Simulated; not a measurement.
C2H6ClIn: molecular dynamics (part 1 of 2)

The run: molecular dynamics of C2H6ClIn. Method and program: RKS revPBE/def2-SVP.

The geometry comes from this level: PBE0-D4/def2-TZVP. Figures and captions count atoms from 1; the log counts them from 0 in places.

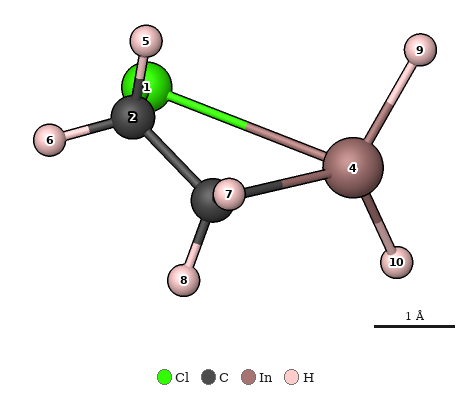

The input geometry (ball-and-stick view, seen at a tilt; atoms are numbered from 1 in the order of the input). Sticks mark near contacts.

## Input file
```yaml
crystal:
  periodic: [false, false, false]
  atoms:
    - {symbol: Cl, position_ang: [-1.525365, 0.266032, -1.299820]}
    - {symbol: C, position_ang: [-0.803891, -0.995777, -0.186200]}
    - {symbol: C, position_ang: [0.611188, -0.625763, 0.160337]}
    - {symbol: In, position_ang: [0.611911, 1.564727, 0.238603]}
    - {symbol: H, position_ang: [-1.461525, -0.996233, 0.681525]}
    - {symbol: H, position_ang: [-0.926032, -1.931727, -0.731864]}
    - {symbol: H, position_ang: [0.894654, -1.088973, 1.108324]}
    - {symbol: H, position_ang: [1.306533, -0.961545, -0.610308]}
    - {symbol: H, position_ang: [-0.300911, 2.312163, 1.500706]}
    - {symbol: H, position_ang: [1.593449, 2.457096, -0.861284]}
basis:
  gaussian: {orbitals: def2-SVP}
hamiltonian: {xc: {name: revPBE}}
md: {timestep: 0.5 fs, n_steps: 30, ensemble: nve, temperature: 500, initial_velocities: maxwell_boltzmann, seed: 241}
```

Hardware: 4 threads of Arm Neoverse V2, 23 GiB of memory available, shared host.

Launch command:
```bash
dft run in.yaml --threads 4 --pin off --events-out ev --progress --plain --max-ram 10444MiB
```

## What the program printed
```
Functional definition: revPBE
  name "revPBE"
  cite "Zhang & Yang, Phys. Rev. Lett. 80, 890 (1998) doi:10.1103/PhysRevLett.80.890"
  cite "Perdew, Burke & Ernzerhof, Phys. Rev. Lett. 77, 3865 (1996) doi:10.1103/PhysRevLett.77.3865"
  parameter kappa = 1.245
  parameter beta = 0.06672455060314922
  exchange = pbe_x(kappa = kappa, mu = beta*pi^2/3)
  correlation = pbe_c(beta = beta)
1175 factors; their error is unknown
mean field evaluation 1: about -19850.3913 eV, gradient 6.1e1 eV
mean field evaluation 2: about -19819.3988 eV, gradient 1.1e2 eV
mean field evaluation 4: about -19860.2095 eV, gradient 6.1e0 eV
mean field evaluation 8: about -19860.3218 eV, gradient 1.2e-1 eV
mean field evaluation 16: about -19860.2799 eV, gradient 2.2e-4 eV
mean field -19860.27993145 eV, -729.8518256994 hartree, gradient 1.4e-5 eV, S^2 0.000000; 0 other end points of the search recorded, 0 dependent functions left out
the calculation of the forces begins
reference -19860.27999247 eV, -729.8518279421 hartree; 28, 28 occupied and 74, 74 virtual orbitals, 1175 factors
md step     0: t =     0.00 fs  T =   500.0 K  F+E_penalty+E_count = -19860.27993145 eV  E_kin = 0.517040 eV  conserved = -19859.76289145 eV  (28 SCF iters)
these checks for a lower state are left out or cut short: starts, cluster_reference, orbital_swaps, neighbouring_geometries, increment
1175 factors; their error is unknown
mean field -19860.26692047 eV, -729.8513475548 hartree, gradient 1.3e-5 eV, S^2 0.000000; 0 other end points of the search recorded, 0 dependent functions left out
the calculation of the forces begins
reference -19860.26698141 eV, -729.8513497942 hartree; 28, 28 occupied and 74, 74 virtual orbitals, 1175 factors
md step     1: t =     0.50 fs  T =   487.7 K  F+E_penalty+E_count = -19860.26692047 eV  E_kin = 0.504306 eV  conserved = -19859.76261443 eV  (30 SCF iters)
[... from here on the SCF iterations and repeated set-up lines of each step are left out, up to the last step ...]
md step     2: t =     1.00 fs  T =   465.6 K  F+E_penalty+E_count = -19860.24372745 eV  E_kin = 0.481516 eV  conserved = -19859.76221113 eV  (30 SCF iters)
md step     3: t =     1.50 fs  T =   439.8 K  F+E_penalty+E_count = -19860.21657872 eV  E_kin = 0.454740 eV  conserved = -19859.76183847 eV  (30 SCF iters)
md step     4: t =     2.00 fs  T =   415.4 K  F+E_penalty+E_count = -19860.19121101 eV  E_kin = 0.429573 eV  conserved = -19859.76163773 eV  (30 SCF iters)
md step     5: t =     2.50 fs  T =   395.6 K  F+E_penalty+E_count = -19860.17074068 eV  E_kin = 0.409087 eV  conserved = -19859.76165370 eV  (30 SCF iters)
md step     6: t =     3.00 fs  T =   380.2 K  F+E_penalty+E_count = -19860.15497841 eV  E_kin = 0.393166 eV  conserved = -19859.76181251 eV  (31 SCF iters)
md step     7: t =     3.50 fs  T =   367.0 K  F+E_penalty+E_count = -19860.14149023 eV  E_kin = 0.379508 eV  conserved = -19859.76198260 eV  (30 SCF iters)
md step     8: t =     4.00 fs  T =   353.5 K  F+E_penalty+E_count = -19860.12757418 eV  E_kin = 0.365519 eV  conserved = -19859.76205525 eV  (30 SCF iters)
md step     9: t =     4.50 fs  T =   338.4 K  F+E_penalty+E_count = -19860.11193807 eV  E_kin = 0.349944 eV  conserved = -19859.76199427 eV  (31 SCF iters)
md step    10: t =     5.00 fs  T =   322.5 K  F+E_penalty+E_count = -19860.09531917 eV  E_kin = 0.333488 eV  conserved = -19859.76183139 eV  (30 SCF iters)
md step    11: t =     5.50 fs  T =   307.9 K  F+E_penalty+E_count = -19860.08006834 eV  E_kin = 0.318438 eV  conserved = -19859.76163061 eV  (31 SCF iters)
md step    12: t =     6.00 fs  T =   297.6 K  F+E_penalty+E_count = -19860.06919940 eV  E_kin = 0.307746 eV  conserved = -19859.76145378 eV  (31 SCF iters)
md step    13: t =     6.50 fs  T =   294.1 K  F+E_penalty+E_count = -19860.06543037 eV  E_kin = 0.304089 eV  conserved = -19859.76134144 eV  (32 SCF iters)
md step    14: t =     7.00 fs  T =   299.0 K  F+E_penalty+E_count = -19860.07051870 eV  E_kin = 0.309207 eV  conserved = -19859.76131156 eV  (30 SCF iters)
md step    15: t =     7.50 fs  T =   312.9 K  F+E_penalty+E_count = -19860.08493688 eV  E_kin = 0.323569 eV  conserved = -19859.76136810 eV  (30 SCF iters)
md step    16: t =     8.00 fs  T =   334.9 K  F+E_penalty+E_count = -19860.10778399 eV  E_kin = 0.346275 eV  conserved = -19859.76150865 eV  (30 SCF iters)
md step    17: t =     8.50 fs  T =   362.7 K  F+E_penalty+E_count = -19860.13681658 eV  E_kin = 0.375089 eV  conserved = -19859.76172739 eV  (31 SCF iters)
md step    18: t =     9.00 fs  T =   393.2 K  F+E_penalty+E_count = -19860.16856716 eV  E_kin = 0.406560 eV  conserved = -19859.76200758 eV  (29 SCF iters)
md step    19: t =     9.50 fs  T =   422.0 K  F+E_penalty+E_count = -19860.19865509 eV  E_kin = 0.436346 eV  conserved = -19859.76230941 eV  (30 SCF iters)
md step    20: t =    10.00 fs  T =   444.7 K  F+E_penalty+E_count = -19860.22245528 eV  E_kin = 0.459891 eV  conserved = -19859.76256436 eV  (30 SCF iters)
md step    21: t =    10.50 fs  T =   457.9 K  F+E_penalty+E_count = -19860.23617885 eV  E_kin = 0.473489 eV  conserved = -19859.76268987 eV  (31 SCF iters)
md step    22: t =    11.00 fs  T =   459.8 K  F+E_penalty+E_count = -19860.23812169 eV  E_kin = 0.475494 eV  conserved = -19859.76262744 eV  (31 SCF iters)
md step    23: t =    11.50 fs  T =   451.7 K  F+E_penalty+E_count = -19860.22950357 eV  E_kin = 0.467118 eV  conserved = -19859.76238607 eV  (31 SCF iters)
md step    24: t =    12.00 fs  T =   437.3 K  F+E_penalty+E_count = -19860.21425290 eV  E_kin = 0.452191 eV  conserved = -19859.76206228 eV  (31 SCF iters)
md step    25: t =    12.50 fs  T =   421.3 K  F+E_penalty+E_count = -19860.19749901 eV  E_kin = 0.435696 eV  conserved = -19859.76180292 eV  (31 SCF iters)
md step    26: t =    13.00 fs  T =   407.7 K  F+E_penalty+E_count = -19860.18334733 eV  E_kin = 0.421625 eV  conserved = -19859.76172272 eV  (31 SCF iters)
md step    27: t =    13.50 fs  T =   397.8 K  F+E_penalty+E_count = -19860.17315486 eV  E_kin = 0.411322 eV  conserved = -19859.76183267 eV  (31 SCF iters)
md step    28: t =    14.00 fs  T =   390.0 K  F+E_penalty+E_count = -19860.16535465 eV  E_kin = 0.403319 eV  conserved = -19859.76203563 eV  (31 SCF iters)
md step    29: t =    14.50 fs  T =   381.7 K  F+E_penalty+E_count = -19860.15688892 eV  E_kin = 0.394694 eV  conserved = -19859.76219489 eV  (31 SCF iters)
these checks for a lower state are left out or cut short: starts, cluster_reference, orbital_swaps, neighbouring_geometries, increment
1175 factors; their error is unknown
mean field -19860.14526411 eV, -729.8468767660 hartree, gradient 1.5e-5 eV, S^2 0.000000; 0 other end points of the search recorded, 0 dependent functions left out
the calculation of the forces begins
reference -19860.14532460 eV, -729.8468789890 hartree; 28, 28 occupied and 74, 74 virtual orbitals, 1175 factors
1175 factors; their error is unknown
mean field evaluation 256: about -19860.0554 eV, gradient 6.6e0 eV
mean field -19860.14526411 eV, -729.8468767660 hartree, gradient 1.7e-5 eV, S^2 0.000000; 1 other end points of the search recorded, 0 dependent functions left out
the calculation of the forces begins
reference -19860.14532460 eV, -729.8468789890 hartree; 28, 28 occupied and 74, 74 virtual orbitals, 1175 factors
md step    30: t =    15.00 fs  T =   370.4 K  F+E_penalty+E_count = -19860.14526411 eV  E_kin = 0.383047 eV  conserved = -19859.76221706 eV  (29 SCF iters)
```

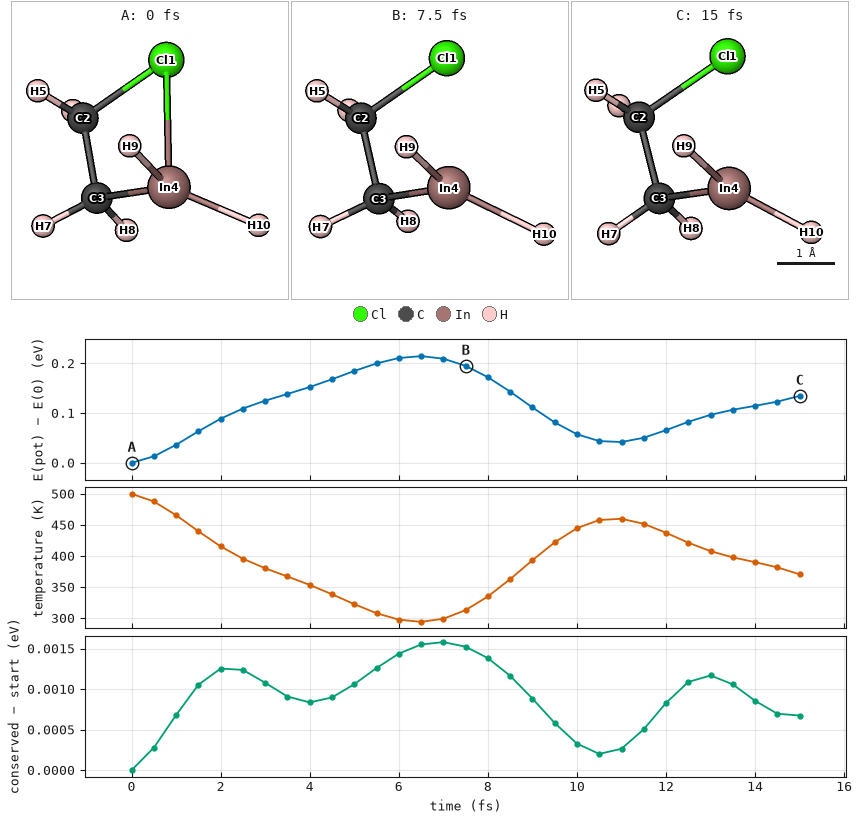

Frames of the molecular dynamics (ball-and-stick, seen at a tilt) above the curves, on which the letters mark them. The trajectory kept here has 31 frames over 15 fs. The temperature starts at 500 K, ranges from 294 to 500 K and averages 403 K over the second half. The potential energy ends 0.135 eV above its first value. The conserved quantity stays within 0.0016 eV. After an unweighted best fit of the last frame on the first, the root-mean-square displacement is 0.14 Å.

```
Total energy: -19860.14532460 eV, -729.8468789890 hartree
Atom 0 at    -1.589288     0.211865    -1.378192 Å, force     0.153696    -0.302251     0.479919 eV/Å
Atom 1 at    -0.839106    -0.994119    -0.100622 Å, force    -0.181189    -1.058213    -0.869261 eV/Å
Atom 2 at     0.627516    -0.665121     0.073901 Å, force     0.157262     0.124124    -0.219833 eV/Å
Atom 3 at     0.633170     1.587447     0.260531 Å, force    -0.866320    -0.645755     1.151346 eV/Å
Atom 4 at    -1.482705    -0.905356     0.795266 Å, force     0.168348     0.349611     0.117010 eV/Å
Atom 5 at    -1.072072    -2.026367    -0.521266 Å, force     0.200386     0.778136     0.016249 eV/Å
Atom 6 at     1.053768    -1.165079     0.955327 Å, force    -0.109567    -0.099033     0.562514 eV/Å
Atom 7 at     1.288761    -1.021257    -0.766079 Å, force    -0.589386     0.331094     0.108120 eV/Å
Atom 8 at    -0.315915     2.310127     1.633831 Å, force     0.295245    -0.261265    -0.524274 eV/Å
Atom 9 at     1.685931     2.364976    -0.741290 Å, force     0.771525     0.783552    -0.821790 eV/Å
Dipole moment:     0.100912    -0.328262     0.157692 e Å
```

## Trajectory as extended XYZ (Å, eV, eV/Å), 31 frames, from step=0 to step=30
```
10
Properties=species:S:1:pos:R:3:forces:R:3 step=0 time_fs=0.0 energy=-19860.27993 temperature=500.0
Cl   -1.5254    0.2660   -1.2998   -0.3960   0.4068  -0.4911
C    -0.8039   -0.9958   -0.1862    0.2275   0.0664   0.0382
C     0.6112   -0.6258    0.1603   -0.0649  -0.0420   0.0451
In    0.6119    1.5647    0.2386    0.0792   0.2881   0.0517
H    -1.4615   -0.9962    0.6815   -0.3804  -0.0602   0.5010
H    -0.9260   -1.9317   -0.7319   -0.0902  -0.5699  -0.2892
H     0.8947   -1.0890    1.1083    0.1895  -0.2342   0.5113
H     1.3065   -0.9615   -0.6103    0.4075  -0.1742  -0.4018
H    -0.3009    2.3122    1.5007   -0.1584   0.1505   0.2378
H     1.5934    2.4571   -0.8613    0.1861   0.1686  -0.2029
10
Properties=species:S:1:pos:R:3:forces:R:3 step=1 time_fs=0.5 energy=-19860.26692 temperature=487.7
Cl   -1.5273    0.2640   -1.3022   -0.3817   0.3966  -0.4706
C    -0.8048   -0.9959   -0.1827    0.3880  -0.0373  -0.3451
C     0.6127   -0.6253    0.1586   -0.2583   0.0615  -0.3541
In    0.6124    1.5654    0.2395    0.2786   0.3194  -0.1919
H    -1.4534   -0.9845    0.6808   -0.5936  -0.1006   0.7332
H    -0.9264   -1.9372   -0.7338   -0.0865  -0.3679  -0.1237
H     0.8863   -1.0882    1.0971    0.3461  -0.3991   0.8329
H     1.2890   -0.9710   -0.6245    0.4789  -0.1446  -0.3496
H    -0.2940    2.3044    1.4955   -0.2281   0.2145   0.3308
H     1.6107    2.4627   -0.8713    0.0565   0.0576  -0.0619
10
Properties=species:S:1:pos:R:3:forces:R:3 step=2 time_fs=1.0 energy=-19860.24373 temperature=465.6
Cl   -1.5292    0.2621   -1.3047   -0.3662   0.3847  -0.4490
C    -0.8057   -0.9961   -0.1794    0.4970  -0.1613  -0.6780
C     0.6142   -0.6248    0.1567   -0.3905   0.1215  -0.7372
In    0.6129    1.5660    0.2405    0.4678   0.3465  -0.4217
H    -1.4468   -0.9730    0.6818   -0.7574  -0.1367   0.9039
H    -0.9269   -1.9435   -0.7360   -0.0819  -0.1499   0.0517
H     0.8789   -1.0884    1.0878    0.4807  -0.5383   1.0919
H     1.2726   -0.9808   -0.6395    0.5111  -0.0958  -0.2510
H    -0.2877    2.2972    1.4910   -0.2937   0.2747   0.4185
H     1.6281    2.4685   -0.8814   -0.0669  -0.0455   0.0708
10
Properties=species:S:1:pos:R:3:forces:R:3 step=3 time_fs=1.5 energy=-19860.21658 temperature=439.8
Cl   -1.5312    0.2601   -1.3071   -0.3496   0.3711  -0.4267
C    -0.8065   -0.9963   -0.1761    0.5363  -0.2831  -0.9187
C     0.6156   -0.6243    0.1548   -0.4585   0.1202  -1.0566
In    0.6134    1.5666    0.2414    0.6415   0.3699  -0.6311
H    -1.4419   -0.9619    0.6849   -0.8511  -0.1705   0.9855
H    -0.9277   -1.9501   -0.7381   -0.0783   0.0630   0.2226
H     0.8725   -1.0899    1.0812    0.5818  -0.6309   1.2486
H     1.2575   -0.9909   -0.6551    0.5117  -0.0299  -0.1131
H    -0.2821    2.2906    1.4876   -0.3523   0.3287   0.4971
H     1.6454    2.4741   -0.8914   -0.1815  -0.1383   0.1924
10
Properties=species:S:1:pos:R:3:forces:R:3 step=4 time_fs=2.0 energy=-19860.19121 temperature=415.4
Cl   -1.5332    0.2582   -1.3096   -0.3321   0.3559  -0.4041
C    -0.8071   -0.9966   -0.1731    0.4973  -0.3840  -1.0397
C     0.6170   -0.6238    0.1526   -0.4663   0.0472  -1.2721
In    0.6139    1.5673    0.2423    0.7951   0.3908  -0.8146
H    -1.4391   -0.9511    0.6904   -0.8636  -0.2049   0.9623
H    -0.9286   -1.9566   -0.7397   -0.0769   0.2536   0.3771
H     0.8676   -1.0929    1.0775    0.6421  -0.6611   1.2754
H     1.2435   -1.0010   -0.6710    0.4909   0.0484   0.0520
H    -0.2773    2.2848    1.4853   -0.4011   0.3738   0.5625
H     1.6622    2.4794   -0.9010   -0.2854  -0.2198   0.3012
10
Properties=species:S:1:pos:R:3:forces:R:3 step=5 time_fs=2.5 energy=-19860.17074 temperature=395.6
Cl   -1.5352    0.2563   -1.3121   -0.3138   0.3393  -0.3814
C    -0.8077   -0.9969   -0.1702    0.3836  -0.4504  -1.0336
C     0.6182   -0.6233    0.1501   -0.4246  -0.0969  -1.3613
In    0.6144    1.5679    0.2432    0.9254   0.4107  -0.9679
H    -1.4383   -0.9409    0.6983   -0.7963  -0.2420   0.8353
H    -0.9297   -1.9626   -0.7404   -0.0784   0.4099   0.5066
H     0.8642   -1.0974    1.0769    0.6601  -0.6227   1.1653
H     1.2308   -1.0110   -0.6868    0.4593   0.1333   0.2293
H    -0.2734    2.2799    1.4844   -0.4376   0.4081   0.6111
H     1.6783    2.4842   -0.9098   -0.3777  -0.2893   0.3966
10
Properties=species:S:1:pos:R:3:forces:R:3 step=6 time_fs=3.0 energy=-19860.15498 temperature=380.2
Cl   -1.5373    0.2544   -1.3147   -0.2950   0.3211  -0.3585
C    -0.8082   -0.9974   -0.1676    0.2107  -0.4742  -0.9125
C     0.6193   -0.6227    0.1474   -0.3491  -0.2996  -1.3248
In    0.6149    1.5686    0.2441    1.0300   0.4311  -1.0880
H    -1.4395   -0.9312    0.7081   -0.6626  -0.2827   0.6219
H    -0.9310   -1.9675   -0.7398   -0.0830   0.5245   0.6054
H     0.8624   -1.1035    1.0791    0.6406  -0.5215   0.9343
H     1.2191   -1.0206   -0.7020    0.4260   0.2185   0.4039
H    -0.2707    2.2759    1.4849   -0.4596   0.4297   0.6400
H     1.6935    2.4883   -0.9176   -0.4582  -0.3470   0.4783
10
Properties=species:S:1:pos:R:3:forces:R:3 step=7 time_fs=3.5 energy=-19860.14149 temperature=367.0
Cl   -1.5393    0.2526   -1.3172   -0.2756   0.3015  -0.3351
C    -0.8086   -0.9979   -0.1651    0.0017  -0.4524  -0.7026
C     0.6204   -0.6223    0.1444   -0.2570  -0.5393  -1.1835
In    0.6155    1.5693    0.2450    1.1079   0.4530  -1.1731
H    -1.4422   -0.9222    0.7194   -0.4838  -0.3260   0.3512
H    -0.9325   -1.9712   -0.7378   -0.0908   0.5932   0.6703
H     0.8621   -1.1108    1.0835    0.5924  -0.3727   0.6166
H     1.2085   -1.0298   -0.7163    0.3980   0.2984   0.5627
H    -0.2690    2.2730    1.4870   -0.4660   0.4377   0.6471
H     1.7076    2.4915   -0.9243   -0.5267  -0.3932   0.5465
10
Properties=species:S:1:pos:R:3:forces:R:3 step=8 time_fs=4.0 energy=-19860.12757 temperature=353.5
Cl   -1.5414    0.2507   -1.3198   -0.2560   0.2803  -0.3110
C    -0.8090   -0.9985   -0.1628   -0.2182  -0.3856  -0.4361
C     0.6214   -0.6219    0.1412   -0.1648  -0.7907  -0.9690
In    0.6161    1.5700    0.2458    1.1588   0.4766  -1.2233
H    -1.4461   -0.9140    0.7315   -0.2839  -0.3693   0.0559
H    -0.9342   -1.9734   -0.7342   -0.1018   0.6140   0.6999
H     0.8632   -1.1190    1.0894    0.5261  -0.1966   0.2545
H     1.1988   -1.0382   -0.7292    0.3796   0.3681   0.6953
H    -0.2684    2.2712    1.4906   -0.4563   0.4317   0.6318
H     1.7205    2.4939   -0.9297   -0.5836  -0.4285   0.6019
10
Properties=species:S:1:pos:R:3:forces:R:3 step=9 time_fs=4.5 energy=-19860.11194 temperature=338.4
Cl   -1.5435    0.2489   -1.3224   -0.2362   0.2575  -0.2858
C    -0.8095   -0.9992   -0.1606   -0.4264  -0.2769  -0.1436
C     0.6224   -0.6217    0.1377   -0.0854  -1.0297  -0.7142
In    0.6167    1.5707    0.2466    1.1839   0.5018  -1.2397
H    -1.4507   -0.9067    0.7438   -0.0843  -0.4093  -0.2338
H    -0.9362   -1.9742   -0.7289   -0.1158   0.5870   0.6941
H     0.8656   -1.1277    1.0959    0.4514  -0.0134  -0.1114
H     1.1900   -1.0458   -0.7404    0.3733   0.4241   0.7946
H    -0.2689    2.2703    1.4958   -0.4311   0.4124   0.5948
H     1.7320    2.4952   -0.9337   -0.6294  -0.4535   0.6449
```
